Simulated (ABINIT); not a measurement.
# Quasiparticle gap of CaS (Oldhamite) in ABINIT

Wanted: ground state, empty states, screening and self-energy for CaS (Oldhamite).

Program: ABINIT 10.8.3. Level of theory: LDA and many-body steps on it, plane waves. Results are calculated unless marked as measured.

The database entry behind the starting cell differs from later determinations by our own check (0.1 to 0.3 % short, probably kX units), so it need not match the best structure at ambient conditions.

## (1) The structure

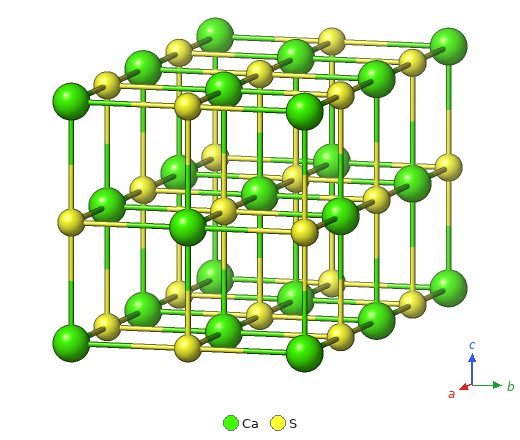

The starting structure, seen slightly off an axis (calcium green, sulfur yellow). 2×1×1 cells are drawn. This picture shows the conventional cell, with its axes. Some periodic images of atoms are drawn too.

The cell and positions come from the Crystallography Open Database and are kept as given unless a step says otherwise.

## (2) Ground state

This step: ABINIT 10.8.3; DFT, LDA, plane waves, norm-conserving pseudopotentials.

The ground-state density comes first.

The input, run.abi:

```
acell 3*1.0 Angstrom
rprim 
  -0.000000000000 2.843000000000 2.843000000000
  2.843000000000 -0.000000000000 2.843000000000
  2.843000000000 2.843000000000 -0.000000000000
ntypat 2
znucl 20 16
natom 2
typat 1 2
xred 
  0.000000000000 0.000000000000 0.000000000000
  0.500000000000 0.500000000000 0.500000000000
pp_dirpath "pseudos"
pseudos "Ca.upf, S.upf"
ecut 30
ngkpt 6 6 6
nshiftk 1
shiftk 0 0 0
kptopt 1
chksymbreak 0
nband 13
occopt 1
tolvrs 1e-10
nstep 60
prtwf 0
optforces 0
optstress 0
indata_prefix "in"
outdata_prefix "out"
tmpdata_prefix "tmp"
```

Run with:

```console
OMP_NUM_THREADS=1 mpirun -n 4 abinit run.abi > log
```

Numbers of over 12 decimals in the logs are rounded to 6 here.

Output:

```text
.Version 10.8.3 of ABINIT. v10.8.2 released Aug 2026.

 Symmetries : space group Fm -3 m (#225); Bravais cF (face-center cubic)
================================================================================
 Values of the parameters that define the memory need of the present run
     intxc =       0    ionmov =       0      iscf =       7    lmnmax =       6
     lnmax =       6     mgfft =      40  mpssoang =       3    mqgrid =    3001
     natom =       2  nloc_mem =       1    nspden =       1   nspinor =       1
    nsppol =       1      nsym =      48    n1xccc =    2501    ntypat =       2
    occopt =       1   xclevel =       1
-    mband =          13        mffmem =           1         mkmem =           4
       mpw =        2457          nfft =       64000          nkpt =          16
================================================================================
  Rough estimation (10% accuracy) of disk space for files :
================================================================================

--------------------------------------------------------------------------------
------------- Echo of variables that govern the present computation ------------
--------------------------------------------------------------------------------
 -outvars: echo values of preprocessed input variables --------
            acell      1.8897261259E+00  1.8897261259E+00  1.8897261259E+00 Bohr

      chksymbreak           0
             ecut      3.00000000E+01 Hartree
-          fftalg         312

              ixc       -1012
              kpt      0.00000000E+00  0.00000000E+00  0.00000000E+00
                       1.66666667E-01  0.00000000E+00  0.00000000E+00
                       3.33333333E-01  0.00000000E+00  0.00000000E+00
                       5.00000000E-01  0.00000000E+00  0.00000000E+00
                       1.66666667E-01  1.66666667E-01  0.00000000E+00
                       3.33333333E-01  1.66666667E-01  0.00000000E+00
                       5.00000000E-01  1.66666667E-01  0.00000000E+00
                      -3.33333333E-01  1.66666667E-01  0.00000000E+00
                      -1.66666667E-01  1.66666667E-01  0.00000000E+00
   [... 5 further rows ...]
                      -3.33333333E-01  3.33333333E-01  1.66666667E-01
                      -3.33333333E-01  5.00000000E-01  1.66666667E-01
         kptrlatt        6    0    0      0    6    0      0    0    6
          kptrlen      4.55871010E+01
P           mkmem           4
            natom           2
            nband          13
            ngfft          40      40      40
             nkpt          16
            nstep          60
             nsym          48
           ntypat           2
              occ      2.000000  2.000000  2.000000  2.000000  2.000000  2.000000
                       2.000000  2.000000  0.000000  0.000000  0.000000  0.000000
                       0.000000
        optforces           0
        optstress           0
            prtwf           0
            rprim     -0.0000000000E+00  2.8430000000E+00  2.8430000000E+00
[...]
spgroup         225

           tolvrs      1.00000000E-10

             xred      0.0000000000E+00  0.0000000000E+00  0.0000000000E+00
[...]
znucl       20.00000   16.00000

================================================================================

 chkinp: Checking input parameters for consistency.

================================================================================
== DATASET  1 ==================================================================
-   mpi_nproc: 4, omp_nthreads: 1 (-1 if OMP is not activated)

--- !DatasetInfo
iteration_state: {dtset: 1, }
dimensions: {natom: 2, nkpt: 16, mband: 13, nsppol: 1, nspinor: 1, nspden: 1, mpw: 2457, }
cutoff_energies: {ecut:  30.0, pawecutdg:  -1.0, }
electrons: {nelect:   1.60000000E+01, charge:   0.00000000E+00, occopt:   1.00000000E+00, tsmear:   1.00000000E-02, }

 Real(R)+Recip(G) space primitive vectors, cartesian coordinates (Bohr,Bohr^-1):
 R(1)=  0.0000000  5.3724914  5.3724914  G(1)= -0.0930667  0.0930667  0.0930667
 R(2)=  5.3724914  0.0000000  5.3724914  G(2)=  0.0930667 -0.0930667  0.0930667
 R(3)=  5.3724914  5.3724914  0.0000000  G(3)=  0.0930667  0.0930667 -0.0930667
 Unit cell volume ucvol=  3.1013957E+02 bohr^3
 Angles (23,13,12)=  6.00000000E+01  6.00000000E+01  6.00000000E+01 degrees

 getcut: wavevector=  0.0000  0.0000  0.0000  ngfft=  40  40  40
         ecut(hartree)=     30.000   => boxcut(ratio)=   2.13522

--- Pseudopotential description ------------------------------------------------
- Ca Generated using ONCVPSP code by D. R. Hamann
- 20.00000  10.00000  180309                  znucl, zion, pspdat
12 -1012 2 -1 1724                            pspcod,pspxc,lmax,lloc,mmax
     nproj     2     2     2
  pspatm : epsatm=   12.51424511
         --- l  ekb(1:nproj) -->
[...]
pspatm: atomic psp has been read  and splines computed

- S Generated using ONCVPSP code by D. R. Hamann
- 16.00000   6.00000  180309                  znucl, zion, pspdat
12 -1012 2 -1 1132                            pspcod,pspxc,lmax,lloc,mmax
     nproj     2     2     2
  pspatm : epsatm=    8.64647033
         --- l  ekb(1:nproj) -->
[...]
2   -2.858321   -0.603195
 pspatm: atomic psp has been read  and splines computed

   3.38571447E+02                                ecore*ucvol(ha*bohr**3)
--------------------------------------------------------------------------------

_setup2: Arith. and geom. avg. npw (full set) are    2435.310    2435.294

================================================================================

--- !BeginCycle
iteration_state: {dtset: 1, }
solver: {iscf: 7, nstep: 60, nline: 4, wfoptalg: 0, }
tolerances: {tolvrs: 1.00E-10, }

     iter   Etot(hartree)      deltaE(h)  residm     vres2
 ETOT  1  -49.868067122344    -4.987E+01 8.537E-02 8.932E+01
 ETOT  2  -49.894340872730    -2.627E-02 1.508E-02 2.657E+01
 ETOT  3  -49.898501082655    -4.160E-03 1.001E-02 5.031E-02
 ETOT  4  -49.898519255377    -1.817E-05 5.961E-03 3.277E-03
 ETOT  5  -49.898519763110    -5.077E-07 6.895E-03 3.087E-04
 ETOT  6  -49.898519808102    -4.499E-08 3.694E-03 6.264E-06
 ETOT  7  -49.898519809202    -1.101E-09 3.738E-03 3.015E-08
 ETOT  8  -49.898519809210    -7.539E-12 1.059E-03 1.446E-09
 ETOT  9  -49.898519809208     1.421E-12 1.830E-03 8.812E-11

 At SCF step    9       vres2   =  8.81E-11 < tolvrs=  1.00E-10 =>converged.

--- !ResultsGS
iteration_state: {dtset: 1, }
comment   : Summary of ground state results
lattice_vectors:
- [ -0.0000000,   5.3724914,   5.3724914, ]
- [  5.3724914,  -0.0000000,   5.3724914, ]
- [  5.3724914,   5.3724914,  -0.0000000, ]
lattice_lengths: [   7.59785,    7.59785,    7.59785, ]
lattice_angles: [ 60.000,  60.000,  60.000, ] # degrees, (23, 13, 12)
lattice_volume:   3.1013957E+02
convergence: {deltae:  1.421E-12, res2:  8.812E-11, residm:  1.830E-03, diffor:  0.000E+00, }
etotal    :  -4.98985198E+01
entropy   :   0.00000000E+00
fermie    :   1.47128913E-01
cartesian_stress_tensor: null
pressure_GPa: null
xred      :
- [  0.0000E+00,   0.0000E+00,   0.0000E+00, Ca]
- [  5.0000E-01,   5.0000E-01,   5.0000E-01,  S]
cartesian_forces: null
force_length_stats: {min: null, max: null, mean: null, }

 Integrated electronic density in atomic spheres:
 ------------------------------------------------
 Atom  Sphere_radius  Integrated_density
    1        2.00000          7.56558769
    2        2.00000          3.89469646
================================================================================

 ----iterations are completed or convergence reached----

 Mean square residual over all n,k,spin=   20.689E-06; max=  18.305E-04
 reduced coordinates (array xred) for    2 atoms
       0.000000000000      0.000000000000      0.000000000000
       0.500000000000      0.500000000000      0.500000000000
 rms dE/dt=  0.0000E+00; max dE/dt=  0.0000E+00; dE/dt below (all hartree)
    1       0.000000000000      0.000000000000      0.000000000000
    2       0.000000000000      0.000000000000      0.000000000000

 cartesian coordinates (angstrom) at end:
    1      0.000000     0.000000     0.000000
    2      2.843000     2.843000     2.843000
 length scales=  1.889726125908  1.889726125908  1.889726125908 bohr
              =  1.000000000000  1.000000000000  1.000000000000 angstroms
 prteigrs : about to open file out_EIG
 Fermi (or HOMO) energy (hartree) =   0.14713   Average Vxc (hartree)=  -0.36058
 Eigenvalues (hartree) for nkpt=  16  k points:
 kpt#   1, nband= 13, wtk=  0.00463, kpt=  0.0000  0.0000  0.0000 (reduced coord)
  -1.27981   -0.58954   -0.58954   -0.58954   -0.26881    0.14713    0.14713    0.14713
   0.29054    0.29281    0.29281    0.29297    0.31628
 prteigrs : prtvol=0 or 1, do not print more k-points.

--- !EnergyTerms
iteration_state     : {dtset: 1, }
comment             : Components of total free energy in Hartree
kinetic             :  1.71524608161802E+01
hartree             :  9.38005661633245E+00
xc                  : -1.04869465069097E+01
Ewald energy        : -3.51005304371926E+01
psp_core            :  1.09167446765725E+00
local_psp           : -3.66112386280913E+01
non_local_psp       :  4.67600386281540E+00
total_energy        : -4.98985198092083E+01
total_energy_eV     : -1.35780789563110E+03
band_energy         : -6.05367905458794E+00

== END DATASET(S) ==============================================================
================================================================================

 -outvars: echo values of variables after computation  --------
           etotal     -4.9898519809E+01
            nband          13
             nkpt          16
          spgroup         225
 [... the other variables as echoed above ...]

 Calculation completed.
```

Run time: 6.6 s. Hardware: 4 MPI ranks of Arm Neoverse V1, shared host; peak memory 0.28 GiB; 26 s of CPU time.

Numbers from this step:

| Property | Result |
| --- | --- |
| total energy | -1357.8079 eV |
| gap | 2.141 eV |
| k of the valence top | 0, 0, 0 |
| k of the conduction bottom | 0.5, 0.5, 0 |
| least direct gap | 2.965 eV |

The gap is indirect, with the least direct gap 0.82 eV higher.

## (3) Bands along the symmetry lines

The cheap functional maps the bands first; the places of the edges decide which points the dearer methods must see.

The input, run.abi:

```
acell 3*1.0 Angstrom
rprim 
  -0.000000000000 2.843000000000 2.843000000000
  2.843000000000 -0.000000000000 2.843000000000
  2.843000000000 2.843000000000 -0.000000000000
ntypat 2
znucl 20 16
natom 2
typat 1 2
xred 
  0.000000000000 0.000000000000 0.000000000000
  0.500000000000 0.500000000000 0.500000000000
pp_dirpath "pseudos"
pseudos "Ca.upf, S.upf"
ecut 30
iscf -2
irdden 1
kptopt 0
nkpt 50
kpt 
  0.00000000 0.00000000 0.00000000
  0.06250000 0.00000000 0.06250000
  0.12500000 0.00000000 0.12500000
  0.18750000 0.00000000 0.18750000
  0.25000000 0.00000000 0.25000000
  0.31250000 0.00000000 0.31250000
  0.37500000 0.00000000 0.37500000
  0.43750000 0.00000000 0.43750000
  0.50000000 0.00000000 0.50000000
  0.51562500 0.03125000 0.51562500
  0.53125000 0.06250000 0.53125000
  0.54687500 0.09375000 0.54687500
  0.56250000 0.12500000 0.56250000
  0.57812500 0.15625000 0.57812500
  0.59375000 0.18750000 0.59375000
  0.60937500 0.21875000 0.60937500
  0.62500000 0.25000000 0.62500000
  0.37500000 0.37500000 0.75000000
  0.32812500 0.32812500 0.65625000
  0.28125000 0.28125000 0.56250000
  0.23437500 0.23437500 0.46875000
  0.18750000 0.18750000 0.37500000
  0.14062500 0.14062500 0.28125000
  0.09375000 0.09375000 0.18750000
  0.04687500 0.04687500 0.09375000
  0.00000000 0.00000000 0.00000000
  0.06250000 0.06250000 0.06250000
  0.12500000 0.12500000 0.12500000
  0.18750000 0.18750000 0.18750000
  0.25000000 0.25000000 0.25000000
  0.31250000 0.31250000 0.31250000
  0.37500000 0.37500000 0.37500000
  0.43750000 0.43750000 0.43750000
  0.50000000 0.50000000 0.50000000
  0.50000000 0.46875000 0.53125000
  0.50000000 0.43750000 0.56250000
  0.50000000 0.40625000 0.59375000
  0.50000000 0.37500000 0.62500000
  0.50000000 0.34375000 0.65625000
  0.50000000 0.31250000 0.68750000
  0.50000000 0.28125000 0.71875000
  0.50000000 0.25000000 0.75000000
  0.50000000 0.21875000 0.71875000
  0.50000000 0.18750000 0.68750000
  0.50000000 0.15625000 0.65625000
  0.50000000 0.12500000 0.62500000
  0.50000000 0.09375000 0.59375000
  0.50000000 0.06250000 0.56250000
  0.50000000 0.03125000 0.53125000
  0.50000000 0.00000000 0.50000000
istwfk *1
nband 15
nbdbuf 2
tolwfr 1e-08
nstep 40
prtwf 0
prtvol 0
indata_prefix "in"
outdata_prefix "out"
tmpdata_prefix "tmp"
```

Output:

```text
.Version 10.8.3 of ABINIT. v10.8.2 released Aug 2026.

 Symmetries : space group Fm -3 m (#225); Bravais cF (face-center cubic)
[... echo of the input left out ...]
== DATASET  1 ==================================================================
-   mpi_nproc: 4, omp_nthreads: 1 (-1 if OMP is not activated)

--- !DatasetInfo
iteration_state: {dtset: 1, }
dimensions: {natom: 2, nkpt: 50, mband: 15, nsppol: 1, nspinor: 1, nspden: 1, mpw: 2468, }
cutoff_energies: {ecut:  30.0, pawecutdg:  -1.0, }
electrons: {nelect:   1.60000000E+01, charge:   0.00000000E+00, occopt:   1.00000000E+00, tsmear:   1.00000000E-02, }

 Real(R)+Recip(G) space primitive vectors, cartesian coordinates (Bohr,Bohr^-1):
 R(1)=  0.0000000  5.3724914  5.3724914  G(1)= -0.0930667  0.0930667  0.0930667
 R(2)=  5.3724914  0.0000000  5.3724914  G(2)=  0.0930667 -0.0930667  0.0930667
 R(3)=  5.3724914  5.3724914  0.0000000  G(3)=  0.0930667  0.0930667 -0.0930667
 Unit cell volume ucvol=  3.1013957E+02 bohr^3
 Angles (23,13,12)=  6.00000000E+01  6.00000000E+01  6.00000000E+01 degrees

 getcut: wavevector=  0.0000  0.0000  0.0000  ngfft=  40  40  40
         ecut(hartree)=     30.000   => boxcut(ratio)=   2.13522

--- Pseudopotential description ------------------------------------------------
- Ca Generated using ONCVPSP code by D. R. Hamann
- 20.00000  10.00000  180309                  znucl, zion, pspdat
12 -1012 2 -1 1724                            pspcod,pspxc,lmax,lloc,mmax
     nproj     2     2     2
  pspatm : epsatm=   12.51424511
         --- l  ekb(1:nproj) -->
             0   10.026170    0.975458
             1    2.942990    0.445396
             2   -3.490458   -1.115963
 pspatm: atomic psp has been read  and splines computed

- S Generated using ONCVPSP code by D. R. Hamann
- 16.00000   6.00000  180309                  znucl, zion, pspdat
12 -1012 2 -1 1132                            pspcod,pspxc,lmax,lloc,mmax
     nproj     2     2     2
  pspatm : epsatm=    8.64647033
         --- l  ekb(1:nproj) -->
[...]
pspatm: atomic psp has been read  and splines computed

--------------------------------------------------------------------------------

================================================================================
 prteigrs : about to open file out_EIG
 Non-SCF case, kpt    1 (  0.00000  0.00000  0.00000), residuals and eigenvalues=
  4.85E-09  3.24E-09  4.16E-09  8.14E-09  4.16E-09  2.50E-09  4.09E-09  4.04E-09
  5.18E-09  4.55E-09  8.31E-09  6.64E-09  3.25E-09  2.50E-09  1.81E-07
 -1.2798E+00 -5.8954E-01 -5.8954E-01 -5.8954E-01 -2.6881E-01  1.4713E-01
  1.4713E-01  1.4713E-01  2.9054E-01  2.9281E-01  2.9281E-01  2.9281E-01
[...]
Non-SCF case, kpt    2 (  0.06250  0.00000  0.06250), residuals and eigenvalues=
  6.75E-09  2.76E-09  3.79E-09  7.20E-09  7.26E-09  4.92E-09  1.58E-09  5.60E-09
[...]
8.51E-09  5.69E-09  4.54E-09  9.55E-09  5.69E-09  5.10E-09  3.25E-09  2.84E-09
  5.56E-09  6.13E-09  5.64E-09  4.69E-09  6.72E-09  7.33E-09  5.08E-05
[...]
Non-SCF case, kpt   49 (  0.50000  0.03125  0.53125), residuals and eigenvalues=
[...]
Non-SCF case, kpt   50 (  0.50000  0.00000  0.50000), residuals and eigenvalues=
[...]
-1.2792E+00 -5.9439E-01 -5.9146E-01 -5.9146E-01 -2.4523E-01  6.1563E-02
  1.1685E-01  1.1685E-01  2.2581E-01  3.4794E-01  3.5946E-01  3.9082E-01
[...]
--- !ResultsGS
iteration_state: {dtset: 1, }
comment   : Summary of ground state results
lattice_vectors:
- [ -0.0000000,   5.3724914,   5.3724914, ]
- [  5.3724914,  -0.0000000,   5.3724914, ]
- [  5.3724914,   5.3724914,  -0.0000000, ]
lattice_lengths: [   7.59785,    7.59785,    7.59785, ]
lattice_angles: [ 60.000,  60.000,  60.000, ] # degrees, (23, 13, 12)
lattice_volume:   3.1013957E+02
convergence: {deltae:  0.000E+00, res2:  0.000E+00, residm:  9.969E-09, diffor:  0.000E+00, }
etotal    :  -4.98985198E+01
entropy   :   0.00000000E+00
fermie    :   1.47128913E-01
cartesian_stress_tensor: null
pressure_GPa: null
xred      :
- [  0.0000E+00,   0.0000E+00,   0.0000E+00, Ca]
- [  5.0000E-01,   5.0000E-01,   5.0000E-01,  S]
cartesian_forces: null
force_length_stats: {min: null, max: null, mean: null, }

 Integrated electronic density in atomic spheres:
 ------------------------------------------------
 Atom  Sphere_radius  Integrated_density
[...]
================================================================================

 ----iterations are completed or convergence reached----

 Mean square residual over all n,k,spin=   57.253E-10; max=  99.692E-10
 reduced coordinates (array xred) for    2 atoms
       0.000000000000      0.000000000000      0.000000000000
       0.500000000000      0.500000000000      0.500000000000

 cartesian coordinates (angstrom) at end:
    1      0.000000     0.000000     0.000000
    2      2.843000     2.843000     2.843000
 length scales=  1.889726125908  1.889726125908  1.889726125908 bohr
              =  1.000000000000  1.000000000000  1.000000000000 angstroms
 prteigrs : about to open file out_EIG
 Eigenvalues (hartree) for nkpt=  50  k points:
 kpt#   1, nband= 15, wtk=  1.00000, kpt=  0.0000  0.0000  0.0000 (reduced coord)
[...]
kpt#   2, nband= 15, wtk=  1.00000, kpt=  0.0625  0.0000  0.0625 (reduced coord)
[...]
kpt#   3, nband= 15, wtk=  1.00000, kpt=  0.1250  0.0000  0.1250 (reduced coord)
[...]
kpt#  49, nband= 15, wtk=  1.00000, kpt=  0.5000  0.0313  0.5313 (reduced coord)
  -1.27921   -0.59436   -0.59149   -0.59148   -0.24506    0.06184    0.11558    0.11562
   0.22801    0.34907    0.36152    0.38983    0.39083    0.39104    0.51933
 kpt#  50, nband= 15, wtk=  1.00000, kpt=  0.5000  0.0000  0.5000 (reduced coord)
  -1.27921   -0.59439   -0.59146   -0.59146   -0.24523    0.06156    0.11685    0.11685
   0.22581    0.34794    0.35946    0.39082    0.39082    0.39130    0.52050

== END DATASET(S) ==============================================================
================================================================================

 -outvars: echo values of variables after computation  --------
            nband          15
             nkpt          50
          spgroup         225
 [... the other variables as echoed above ...]

 Calculation completed.
```

The job ended after 13 s (4 MPI ranks; peak memory 0.27 GiB; 50 s of CPU time).

Numbers from this step:

| Quantity | Value |
| --- | --- |
| gap | 2.141 eV |
| k of the valence top | 0, 0, 0 |
| k of the conduction bottom | 0.5, 0, 0.5 |
| least direct gap | 2.965 eV |

The gap is 2.141 eV, as in the run before at this level.

The electronic bands at the labelled points (eV, zero at the top of the highest filled band; v1 is the highest filled band, c1 the lowest empty one):

```csv
point,v4,v3,v2,v1,c1,c2,c3,c4
Γ,-11.32,0.00,0.00,0.00,3.90,3.96,3.96,3.96
X,-10.68,-2.33,-0.82,-0.82,2.14,5.46,5.78,6.63
U,-10.57,-2.09,-1.93,-1.05,3.48,6.14,6.26,6.27
jump to K,-10.57,-2.09,-1.93,-1.05,3.48,6.14,6.26,6.27
Γ,-11.32,0.00,0.00,0.00,3.90,3.96,3.96,3.96
L,-10.48,-3.19,-1.20,-1.20,5.02,5.90,6.03,6.03
W,-10.55,-1.83,-1.83,-1.60,4.65,4.65,5.82,6.29
X,-10.68,-2.33,-0.82,-0.82,2.14,5.46,5.78,6.63
```

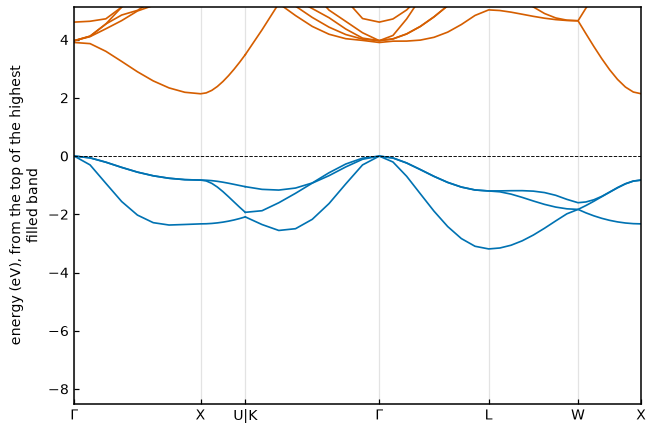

Electronic bands along the path; lines of filled and empty bands in two colours.

(Part 1 of 2 ends here.)

[Paths, hosts, dates, memory and timing lines, banners, echoed tables and standing remarks are left out of the program output.]

[Logs are printed without paths, hosts, clocks, repeated set-up lines and the standing remarks that a program may print on its own settings, such as how far it seeks lower states.]

[Runs of the session that timed out or met a known fault of the program may be left out.]

[Hosts, paths, dates, database ids (printed as entryN), source tags and the programs' standing remarks are cut or masked in the printed files.]

[G0W0 gaps are taken among the corrected bands and points alone; a level outside them can change the order at an edge.]

[Where the unnamed code stands beside ABINIT at settings called matched, ABINIT's density can come from a denser mesh and the files from another edition; pairs whose starting gaps differed by over 0.03 eV were left out, so agreement reads better than it is.]
